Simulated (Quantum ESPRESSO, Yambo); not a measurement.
# SiC (F-43m): Bethe-Salpeter spectra with Yambo, part 3 of 4

How far does the k mesh set the exciton binding of SiC (F-43m)?

Quantum ESPRESSO 7.5 and Yambo 5.3.0; PBE and many-body steps on it, plane waves. Known limits of the many-body steps: not at the basis limit; coarse k mesh; bindings not settled in the k mesh.

So far. Step 8 (Triplet (no exchange term)): The lowest triplet lies at 5.128 eV; without spin-orbit coupling triplets are dark, so no spectrum is read. Step 9 (Empty states on the mesh, 6×6×6 mesh, 12 bands): On this mesh the gap is 1.361 eV.

## 11. k mesh (6×6×6)

This step: Bethe-Salpeter equation on PBE with a scissors shift, plane waves, norm-conserving pseudopotentials.

bse6.in

```
optics
bss
bse
em1s
dipoles
rim_cut
RandQpts= 1000000
RandGvec= 1 RL
Chimod= "HARTREE"
BSKmod= "SEX"
BSEmod= "resonant"
BSSmod= "d"
BSENGexx= 20 Ry
BSENGBlk= 4 Ry
% BSEQptR
 1 | 1 |
%
% BSEBands
 2 | 5 |
%
% BEnRange
 0 | 8 | eV
%
% BDmRange
 0.1 | 0.1 | eV
%
BEnSteps= 161
% BLongDir
 1 | 0 | 0 |
%
% BndsRnXs
 1 | 12 |
%
NGsBlkXs= 4 Ry
% LongDrXs
 1 | 1 | 1 |
%
% KfnQP_E
 0.986 | 1.0 | 1.0 |
%
WRbsWF
FFTGvecs= 33 Ry
```

Launch:

```
$ OMP_NUM_THREADS=1 mpirun -n 4 yambo -F bse6.in -J bse6 -C bse6 > bse6.log
```

What it wrote:

```text
 Yambo, version 5.3.0

 [02] CORE Variables Setup
 =========================

  [... cell, symmetries and grids as in the set-up ...]

  [02.05] Energies & Occupations
  ==============================

  [X] === General ===
  [X] Electronic Temperature                        :  0.000000  0.000000 [eV K]
  [X] Bosonic    Temperature                        :  0.000000  0.000000 [eV K]
  [X] Finite Temperature mode                       : no
  [X] El. density                                   :  0.38662E+24 [cm-3]
  [X] Fermi Level                                   :  9.496078 [eV]

  [X] === Gaps and Widths ===
  [X] Conduction Band Min                           :  1.361349 [eV]
  [X] Valence Band Max                              :  0.000000 [eV]
  [X] Filled Bands                                  :   4
  [X] Empty Bands                                   :   5  12
  [X] Direct Gap                                    :  4.552957 [eV]
  [X] Direct Gap localized at k                     :  13
  [X] Indirect Gap                                  :  1.361349 [eV]
  [X] Indirect Gap between kpts                     :   1  13
  [X] Last valence band width                       :  4.386323 [eV]
  [X] 1st conduction band width                     :  5.670361 [eV]

 [03] Transferred momenta grid and indexing
 ==========================================

 [BZ sampling] Q-grid is User defined and/or read from the database

 IBZ Q-points                                      :  16
 BZ  Q-points                                      :  216

 K/Q-points units:
 rlu = crystal or reduced units; cc = cartesian coordinates; iku = interal k-units

 Q [ 1]         [rlu]:  0.000000  0.000000  0.000000
[...]

 [11] Game Over & Game summary
```

Numbers from this step:

```
transitions in the window                                      : 648
direct gap of the transition levels                            : 5.539 eV
lowest state                                                   : 5.228 eV
first strong exciton (over a fiftieth of the strongest listed) : 5.232 eV
binding of the lowest state below the direct gap               : 0.3112 eV
Coulomb term of one mesh cell                                  : 0.3445 eV
```

The binding is 0.90 times the screened Coulomb term of one mesh cell (0.34 eV), so it is not shown settled.

The lowest state lies at 5.228 eV, 0.311 eV under the direct gap.

The ε₂ has structure finer than the step of the table below, so its rows give means over 0.5 eV, whole bins alone (the curve runs from 0 to 8 eV). Peaks (eV: height): BSE 5.25: 11.5, 5.90: 27.3, 6.15: 27.9, 6.70: 22.1, 7.05: 38.2; no electron-hole interaction 6.50: 24.8, 7.00: 14.4, 7.60: 48.5.

Field along x; broadening 0.1 eV; transition window only. Limits: finite bands, cutoff and mesh; exciton not shown settled in the k mesh. The ε₂ by photon energy; means over each step:

```csv
photon energy (eV),BSE,no electron-hole interaction
0.5,0.0393,0.0309
1.0,0.0469,0.0362
1.5,0.0572,0.0429
2.0,0.0713,0.0519
2.5,0.0916,0.0640
3.0,0.123,0.0814
3.5,0.175,0.108
4.0,0.277,0.151
4.5,0.555,0.236
5.0,3.97,0.512
5.5,5.51,3.00
6.0,21.5,3.92
6.5,12.5,13.9
7.0,24.7,9.37
7.5,9.06,29.1
```

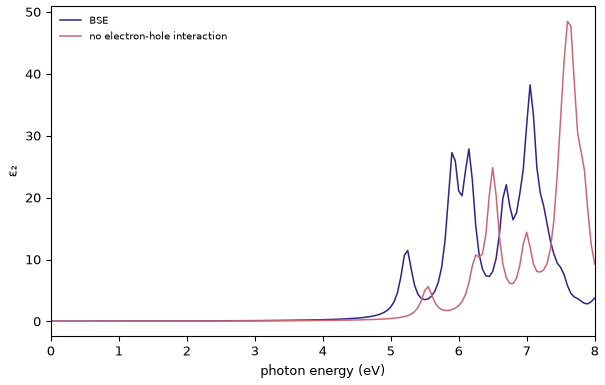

ε₂, plotted against photon energy.

## 12. Triplet (no exchange term)

bse7.in, as its differences from bse6.in of step 11:

```diff
@@ -12,3 +12,3 @@
 BSSmod= "d"
-BSENGexx= 20 Ry
+BSENGexx= 1 RL
 BSENGBlk= 4 Ry
```

Launch:

```
$ OMP_NUM_THREADS=1 mpirun -n 4 yambo -F bse7.in -J bse7,bse6_W -C bse7 > bse7.log
```

What it wrote:

```text
 Yambo, version 5.3.0

 [02] CORE Variables Setup
 =========================

  [... cell, symmetries and grids as in the set-up ...]

  [02.05] Energies & Occupations
  ==============================

  [X] === General ===
  [X] Electronic Temperature                        :  0.000000  0.000000 [eV K]
  [X] Bosonic    Temperature                        :  0.000000  0.000000 [eV K]
  [X] Finite Temperature mode                       : no
  [X] El. density                                   :  0.38662E+24 [cm-3]
[...]

 [11] Game Over & Game summary
[key lines of the parts left out:]
```

The lowest triplet lies at 5.212 eV; without spin-orbit coupling triplets are dark, so no spectrum is read.

## 13. Empty states on the mesh, 8×8×8 mesh, 12 bands

This step: Quantum ESPRESSO 7.5; DFT, PBE, plane waves, norm-conserving pseudopotentials.

pw.in

```
&control
  calculation = 'nscf'
  prefix = 'x'
  outdir = 'o'
  pseudo_dir = 'pseudo'
/
&system
  ibrav = 0
  nat = 2
  ntyp = 2
  ecutwfc = 74.0
  nbnd = 12
  force_symmorphic = .true.
/
&electrons
  conv_thr = 1e-9
  electron_maxstep = 80
  diago_full_acc = .true.
  diago_thr_init = 5e-6
/
ATOMIC_SPECIES
  Si 28.085 Si.upf
  C 12.011 C.upf
CELL_PARAMETERS angstrom
  -0.0000000000 2.1790000000 2.1790000000
  2.1790000000 -0.0000000000 2.1790000000
  2.1790000000 2.1790000000 -0.0000000000
ATOMIC_POSITIONS crystal
  Si 0.0000000000 0.0000000000 0.0000000000
  C 0.2500000000 0.2500000000 0.2500000000
K_POINTS automatic
  8 8 8 0 0 0
```

Launch:

```
$ OMP_NUM_THREADS=1 mpirun -n 4 pw.x -nk 4 -in pw.in > pw.out
```

What it wrote:

```text
[banner, memory and clock lines left out]
Program PWSCF v.7.5 starts

     Atomic positions and unit cell read from directory:
     o/x.save/

     Message from routine setup:
     using ibrav=0 with symmetry is DISCOURAGED, use correct ibrav instead

     G-vector sticks info

     bravais-lattice index     =            0
     lattice parameter (alat)  =       5.8233  a.u.
     unit-cell volume          =     139.6363 (a.u.)^3
     number of atoms/cell      =            2
     number of atomic types    =            2
     number of electrons       =         8.00
[...]
-5.9135   9.4961   9.4961   9.4961  15.7194  16.8074  16.8074  16.8074
    24.0247  24.0247  25.9551  26.7794

          k = 0.0884 0.0884-0.0884 (  1468 PWs)   bands (ev):

    -5.6090   8.0100   9.2947   9.2947  15.9644  17.1576  17.1576  17.3274
    22.8086  22.8086  25.5582  27.6032

          k = 0.1768 0.1768-0.1768 (  1489 PWs)   bands (ev):

    -4.7185   5.1994   8.8888   8.8888  15.4830  17.4074  17.4074  18.8439
    22.6373  22.6373  24.6419  30.5291

          k = 0.2652 0.2652-0.2652 (  1498 PWs)   bands (ev):

     [... further k-points ...]

     highest occupied, lowest unoccupied level (ev):     9.4961   10.8574

     XML data file, pseudopotentials, collected wavefunctions
```

The job ended after 1.5 s (4 MPI ranks; peak memory 0.05 GiB; 5.8 s of CPU time).

Numbers from this step:

- gap: 1.361 eV
- k of the valence top: 0, 0, 0
- k of the conduction bottom: 0, -0.5, -0.5
- least direct gap: 4.553 eV
- k points computed: 29
- lowest point of the top converged band, above the valence top: 17.28 eV

On this mesh the gap is 1.361 eV.

## 14. Conversion and set-up

This step: Yambo 5.3.0; conversion and set-up on PBE, plane waves, norm-conserving pseudopotentials.

Launch:

```
$ (cd o/x.save; p2y > p2y.log; mv SAVE ../..); yambo > setup.log
```

What it wrote:

```text
 Yambo, version 5.3.0

 [02] CORE Variables Setup
 =========================

  [02.01] Unit cells
  ==================

  Cell kind             :  FCC
  Atoms in the cell     :  Si  C
  number of Si atoms    :  1
  number of C  atoms    :  1

  List of atomic masses
  Mass of Si    :  28.08500
  Mass of C     :  12.01100

  List of atomic coordinates    : [cc]
  Si1       :  0.000000  0.000000  0.000000  order 1
  C1       :  2.058857  2.058857  2.058857  order 2

  Alat factors          :  4.117713  4.117713  4.117713 [a.u.]
  Direct lattice volume :  139.6363 [a.u.]
[...]
Q [ 1]         [rlu]:  0.000000  0.000000  0.000000
 Q [ 2]         [rlu]: -0.43259E-17 -0.43259E-17  0.12500
 Q [ 3]         [rlu]: -0.86518E-17 -0.86518E-17  0.25000
[...]
Q [ 8]         [rlu]: -0.86518E-17  0.12500      0.37500
 Q [ 9]         [rlu]:  0.47861E-16  0.12500      0.50000
 Q [10]         [rlu]: -0.19076E-16  0.12500     -0.37500
     [... 17 further rows ...]
 Q [28]         [rlu]:  0.125000 -0.500000 -0.375000
 Q [29]         [rlu]:  0.250000 -0.500000 -0.250000

  [03.01] X indexes
  =================

   [03.01.01] Sigma indexes
   ========================

 [06] Game Over & Game summary
```

## 15. k mesh (8×8×8)

This step: Bethe-Salpeter equation on PBE with a scissors shift, plane waves, norm-conserving pseudopotentials.

bse9.in, as its differences from bse7.in of step 12:

```diff
@@ -12,3 +12,3 @@
 BSSmod= "d"
-BSENGexx= 1 RL
+BSENGexx= 20 Ry
 BSENGBlk= 4 Ry
```

Launch:

```
$ OMP_NUM_THREADS=1 mpirun -n 4 yambo -F bse9.in -J bse9 -C bse9 > bse9.log
```

What it wrote:

```text
 Yambo, version 5.3.0

 [02] CORE Variables Setup
 =========================

  [... cell, symmetries and grids as in the set-up ...]

  [02.05] Energies & Occupations
  ==============================

  [X] === General ===
  [X] Electronic Temperature                        :  0.000000  0.000000 [eV K]
  [X] Bosonic    Temperature                        :  0.000000  0.000000 [eV K]
  [X] Finite Temperature mode                       : no
  [X] El. density                                   :  0.38662E+24 [cm-3]
[...]
[08.01.04] Independent Particles properties @q1
   ===============================================

   ==========================================================

   [BSE] Exchange components :  229
   [BSE] Correlation components :   27  229

    [08.01.05.01] Screened interaction header I/O
    =============================================

    [08.01.05.02] Main kernel loop
    ==============================

    [08.01.05.03] Wave-Function Phases
    ==================================

    [BSE] WF phases found       :  76.70618 [o/o]

   [08.01.06] BSE solver(s) @q1
   ============================

   [08.01.07] Diago Solver @q1
   ===========================

 [11] Game Over & Game summary
```

Numbers from this step:

- transitions in the window: 1536
- direct gap of the transition levels: 5.539 eV
- lowest state: 5.288 eV
- first strong exciton (over a fiftieth of the strongest listed): 5.291 eV
- binding of the lowest state below the direct gap: 0.2507 eV
- Coulomb term of one mesh cell: 0.2742 eV

The binding is 0.91 times the screened Coulomb term of one mesh cell (0.27 eV), so it is not shown settled.

The lowest state lies at 5.288 eV, 0.251 eV under the direct gap.

## 16. Triplet (no exchange term)

bse10.in, as its differences from bse9.in of step 15:

```diff
@@ -12,3 +12,3 @@
 BSSmod= "d"
-BSENGexx= 20 Ry
+BSENGexx= 1 RL
 BSENGBlk= 4 Ry
```

Launch:

```
$ OMP_NUM_THREADS=1 mpirun -n 4 yambo -F bse10.in -J bse10,bse9_W -C bse10 > bse10.log
```

What it wrote:

```text
 Yambo, version 5.3.0

 [02] CORE Variables Setup
 =========================

  [... cell, symmetries and grids as in the set-up ...]

  [02.05] Energies & Occupations
  ==============================

  [X] === General ===
  [X] Electronic Temperature                        :  0.000000  0.000000 [eV K]
  [X] Bosonic    Temperature                        :  0.000000  0.000000 [eV K]
  [X] Finite Temperature mode                       : no
  [X] El. density                                   :  0.38662E+24 [cm-3]
[...]
[06] Dipoles
 ============

  [06.01] Setup: observables and procedures
  =========================================

  [WARNING] [r,Vnl^pseudo] included in position and velocity dipoles.

  [WARNING] In case H contains other non local terms, these are neglected

 [07] Static Dielectric Matrix
 =============================

    [08.01.05.02] Main kernel loop
    ==============================

    [08.01.05.03] Wave-Function Phases
    ==================================

    [BSE] WF phases found       :  76.70618 [o/o]

   [08.01.06] BSE solver(s) @q1
   ============================

   [08.01.07] Diago Solver @q1
   ===========================

 [11] Game Over & Game summary
```

The lowest triplet lies at 5.279 eV; without spin-orbit coupling triplets are dark, so no spectrum is read.

## 17. Empty states on the mesh, 10×10×10 mesh, 12 bands

This step: Quantum ESPRESSO 7.5; DFT, PBE, plane waves, norm-conserving pseudopotentials.

Edit pw.in of step 13 so:

```diff
@@ -31,2 +31,2 @@
 K_POINTS automatic
-  8 8 8 0 0 0
+  10 10 10 0 0 0
```

Launch:

```
$ OMP_NUM_THREADS=1 mpirun -n 4 pw.x -nk 4 -in pw.in > pw.out
```

What it wrote:

```text
[banner, memory and clock lines left out]
Program PWSCF v.7.5 starts

     Atomic positions and unit cell read from directory:
     o/x.save/

     Message from routine setup:
     using ibrav=0 with symmetry is DISCOURAGED, use correct ibrav instead

     G-vector sticks info

     bravais-lattice index     =            0
     lattice parameter (alat)  =       5.8233  a.u.
     unit-cell volume          =     139.6363 (a.u.)^3
     number of atoms/cell      =            2
     number of atomic types    =            2
     number of electrons       =         8.00
[...]
-5.9135   9.4961   9.4961   9.4961  15.7194  16.8074  16.8074  16.8074
    24.0247  24.0247  25.9551  26.7794

          k = 0.0707 0.0707-0.0707 (  1462 PWs)   bands (ev):

    -5.7183   8.4859   9.3621   9.3621  15.9850  17.0497  17.0497  17.0776
    23.0804  23.0804  25.7794  27.1926

          k = 0.1414 0.1414-0.1414 (  1486 PWs)   bands (ev):

    -5.1411   6.3641   9.0545   9.0545  15.6982  17.4079  17.4079  18.2744
    22.4179  22.4179  24.8967  29.2716

          k = 0.2121 0.2121-0.2121 (  1501 PWs)   bands (ev):

     [... further k-points ...]

     highest occupied, lowest unoccupied level (ev):     9.4961   10.8574

     XML data file, pseudopotentials, collected wavefunctions
```

Wall time 1.8 s (4 MPI ranks); peak memory 0.05 GiB; 6.8 s of CPU time.

Numbers from this step:

```yaml
gap: 1.361 eV
k_of_the_valence_top: 0, 0, 0
k_of_the_conduction_bottom: 0, -0.5, -0.5
least_direct_gap: 4.553 eV
k_points_computed: 47
lowest_point_of_the_top_converged_band_above_the_valence_top: 17.28 eV
```

On this mesh the gap is 1.361 eV.

## 18. Conversion and set-up

This step: Yambo 5.3.0; conversion and set-up on PBE, plane waves, norm-conserving pseudopotentials.

Launch:

```
$ (cd o/x.save; p2y > p2y.log; mv SAVE ../..); yambo > setup.log
```

What it wrote:

```text
 Yambo, version 5.3.0

 [02] CORE Variables Setup
 =========================

  [02.01] Unit cells
  ==================

  Cell kind             :  FCC
  Atoms in the cell     :  Si  C
  number of Si atoms    :  1
  number of C  atoms    :  1

  List of atomic masses
  Mass of Si    :  28.08500
  Mass of C     :  12.01100

  List of atomic coordinates    : [cc]
  Si1       :  0.000000  0.000000  0.000000  order 1
  C1       :  2.058857  2.058857  2.058857  order 2

  Alat factors          :  4.117713  4.117713  4.117713 [a.u.]
  Direct lattice volume :  139.6363 [a.u.]
[...]
Q [ 1]         [rlu]:  0.000000  0.000000  0.000000
 Q [ 2]         [rlu]:  0.42003E-18  0.42003E-18  0.10000
 Q [ 3]         [rlu]:  0.84005E-18  0.84005E-18  0.20000
[...]
Q [ 8]         [rlu]:  0.42003E-18  0.10000      0.20000
 Q [ 9]         [rlu]:  0.84005E-18  0.10000      0.30000
 Q [10]         [rlu]: -0.52078E-17  0.10000      0.40000
     [... 35 further rows ...]
 Q [46]         [rlu]:  0.200000  0.400000 -0.300000
 Q [47]         [rlu]:  0.200000 -0.500000 -0.300000

  [03.01] X indexes
  =================

   [03.01.01] Sigma indexes
   ========================

 [06] Game Over & Game summary
```

(Continued in part 4 of 4.)

[Paths, hosts, dates, memory and timing lines, banners, echoed tables and standing remarks are left out of the program output.]

[Logs are printed without paths, hosts, clocks, repeated set-up lines and the standing remarks that a program may print on its own settings, such as how far it seeks lower states.]

[Runs of the session that timed out or met a known fault of the program may be left out.]

[Hosts, paths, dates, database ids (printed as entryN), source tags and the programs' standing remarks are cut or masked in the printed files.]
